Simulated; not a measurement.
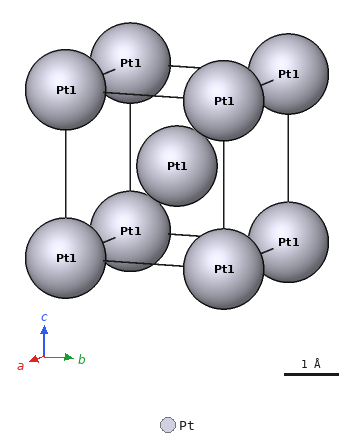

Fig. 1: The input geometry (spheres-only view of the cell 2 times as large as that of the calculation, set on its symmetry axes, seen slightly off an axis; atoms are numbered from 1 in the order of the input).

# Single-point calculation, with input and output: Pt

- system: Pt (1 atom in the cell)
- method: DFT PBE, scalar-relativistic, plane waves, PAW, no spin polarisation

The structure derives from a Materials Project entry. Figures and captions count atoms from 1; the log counts them from 0 in places.

### The input
```yaml
crystal:
  lattice:
    - [-1.58422, 1.58422, 1.58422]
    - [1.58422, -1.58422, 1.58422]
    - [1.58422, 1.58422, -1.58422]
  atoms:
    - { symbol: Pt, position: [0.0, 0.0, 0.0] }
basis:
  ecutwfc: 420
kpoints:
  mp_grid: { grid: [8, 8, 8] }
hamiltonian:
  xc: pbe
scf:
  occupations: { method: gaussian, width: 0.1 }
output:
  forces: true
  stress: true
  eigenvalues: true
```

Machine: 1 thread of AMD EPYC (Zen 3), 64 GiB of memory available, shared host.

Launch command:
```bash
dft run input.yaml --threads 1 --pin off --max-ram 2560MiB --backend cpu --events-out ev --progress --plain --runs-dir out
```

### Output
```
Engine: dft, x86_64-unknown-linux-gnu
Pseudopotentials: kind: paw
Pseudopotential: Pt, paw, valence charge 18, recommended cutoff 420 eV (normal), Pt.paw
Functional definition: PBE
  parameter kappa = 0.804
  parameter beta = 0.06672455060314922
  exchange = pbe_x(kappa = kappa, mu = beta*pi^2/3)
  correlation = pbe_c(beta = beta)
Crystal: 1 atoms, lattice volume = 15.904 Å³
Basis set: ecut = 420 eV, 321 PW (Γ), exchange–correlation on 40×40×40 points (8 copies of the dense FFT grid, shifted against one another)
Bands: 13, of which v1, the nominal top of the filled ones, is band 9 counted from 1 (8 counted from 0)
Symmetry: 48 space group operations
Space group: Im-3m (ITA 229), of the structure as read, at distance tolerance 2.5e-5 Å
k-points: 29 of 512
Non-local potential: Pt, projectors of the file, l = 0: 3, l = 1: 2, l = 2: 2, l = 3: 1
PAW form: soft (Blöchl's): semilocal exchange-correlation on the pseudo side does not see the compensation charge
PAW one-centre angular grid: Pt, 590 points (default); XC on 64 Gauss nodes
Initial density: superposition of atomic densities (neutral atoms: chi_scale 0, normalization atom), corrected by the library's trained network
Initial wavefunctions: pseudopotential atomic-orbital guess
Functional: x = pbe(κ = 0.804, μ = 0.2195149727645171), c = pbe(β = 0.06672455060314922)
SCF iter   1: F=—  HF=-12522.857509 eV  |F-HF|=—  |Δ(HF+E_count)|=         —  Δρ=4.83e-3  dr2=2.34e-3  ethr=1.77e-3  ⟨swp⟩=4.9  Hψ=2016  notcnv=0
preconditioner: auto → none  [metal: Δε(μ)=0.024 eV  Ē_g=13.434 eV  σ=0.100 eV  W_gap=0.13  n_scr=0 (ndim 8)  ℏωp=29.4 eV  f_vac=0.000  D(μ)=3.14/eV (n_scr^D=54)]
SCF iter   2: F=—  HF=-12522.857444 eV  |F-HF|=—  |Δ(HF+E_count)|=   6.45e-5  Δρ=1.98e-3  dr2=2.09e-4  ethr=1.30e-5  ⟨swp⟩=2.3  Hψ=773  notcnv=0
SCF iter   3: F=—  HF=-12522.857515 eV  |F-HF|=—  |Δ(HF+E_count)|=   7.10e-5  Δρ=1.07e-3  dr2=3.48e-5  ethr=1.16e-6  ⟨swp⟩=2.2  Hψ=539  notcnv=0
SCF iter   4: F=—  HF=-12522.857581 eV  |F-HF|=—  |Δ(HF+E_count)|=   6.59e-5  Δρ=1.06e-4  dr2=3.89e-7  ethr=1.93e-7  ⟨swp⟩=2.1  Hψ=499  notcnv=0
iter 5 did not close the SCF: its close was put off for the readings that it lacked (scf_convergence_deferred on its scf_iter line)
SCF iter   5: F=-12522.857582 eV  HF=-12522.857582 eV  |F-HF|=1.57e-9  |Δ(HF+E_count)|=   8.68e-7  Δρ=9.48e-6  dr2=4.06e-9  ethr=2.16e-9  ⟨swp⟩=2.4  Hψ=613  notcnv=0
SCF iter   6: F=-12522.857582 eV  HF=-12522.857582 eV  |F-HF|=8.91e-11  |Δ(HF+E_count)|=   2.92e-9  Δρ=1.14e-6  dr2=1.18e-10  ethr=2.26e-11  ⟨swp⟩=1.4  Hψ=1167  notcnv=0
SCF 1 converged in 6 iterations: F = -12522.857582 eV  dr2 = 1.18e-10
  greatest PAW one-centre occupation: 1.000 electrons in one spin orbital (limit 2), on the Pt atom at site 0 (counted from 0), in its partial waves of l = 0
```

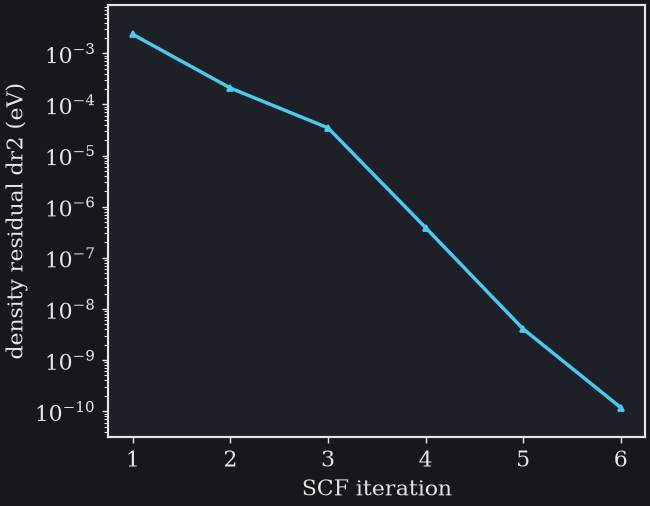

Fig. 2: Convergence of the self-consistent field: density residual dr2 against the SCF iteration. The residual falls at every step.

```
SCF converged after 6 iterations
Free energy (F): -12522.857582 eV
Harris-Foulkes:  -12522.857582 eV  (|F-HF|=8.91e-11)
Internal energy: -12522.841909 eV  (E = F + TS)
E sigma→0 (E₀):  -12522.849745 eV
Entropy (-TS):   -0.015673 eV (-15.673 meV/atom)
Fermi energy:    21.675766 eV
--- Per-component energies (eV) ---
  E_band       = -151.485867
  E_kinetic    = 637.376503
  E_local      = -1532.964232  (includes V_loc(G=0)·N_el)
  E_nonlocal   = 200.258818
  E_hartree    = 567.424657
  E_xc         = -261.460066
  E_vxc        = -302.396858  (∫ρ·V_xc dr)
  E_paw        = -9454.116716  (= ΣΔE_a)
  E_vpaw       = -288.610089  (= ΣTr[D̂ρ^β])
  E_aug_tail   = 0.000194  (compensation charges beyond the density's cutoff)
  E_ewald      = -2679.361068
  E_smearing   = -0.015673  (= −TS)
  E_closure    = -0.000000  (closes the sum)
  Σ components = -12522.857582   (vs F -12522.857582, Δ=0.00e0)
--- Forces (eV/Å), atoms counted from 1 ---
  atom   1  Pt     0.00000000    -0.00000000     0.00000000
  max |Σ_I F_I| component: 5.39e-33 eV/Å
--- Stress (GPa, compression-positive) ---
        0.422305      -0.000000       0.000000
       -0.000000       0.422305      -0.000000
       -0.000000      -0.000000       0.422305
  P = ⅓ Tr σ = 0.4223 GPa (4.223 kbar)
--- Band table (eV; the first three rows and the last of 29) ---
  k-point 0: bands = ["-76.4173", "-30.4480", "-30.4480", "-30.4480", "12.1637", "18.1736", "18.1736", "18.1736", "20.6348", "20.6348", "38.6695", "38.6695", "38.6695"]
  k-point 1: bands = ["-76.4131", "-30.5078", "-30.4690", "-30.4476", "12.7816", "17.9401", "18.1634", "18.6722", "20.3744", "20.6544", "38.8195", "38.8891", "39.5646"]
  k-point 2: bands = ["-76.4030", "-30.6503", "-30.5195", "-30.4466", "14.2629", "17.4185", "18.2136", "20.0387", "20.2118", "20.7376", "36.0337", "37.6118", "41.9373"]
  k-point 28: bands = ["-76.3657", "-30.7477", "-30.7477", "-30.7477", "15.5929", "15.5929", "22.1527", "22.1527", "22.1527", "29.2641", "29.2641", "29.2641", "34.3095"]
```

### Results in brief

| quantity | value |
| --- | --- |
| outcome | converged |
| space group (tolerance 0.01 Å) | Im-3m (229) |
| electrons treated | 18 |
| free energy | −12522.8576 eV |
| Fermi energy | 21.676 eV |
| gap on the k-point mesh | none (metallic) |
| pressure | 0.42 GPa |
| largest force (length of the vector) | under 0.001 eV/Å |
| wall time | 0.92 s |
| peak memory | 0.31 GiB |

### Notes

Spin–orbit coupling is left out, which matters for Pt.
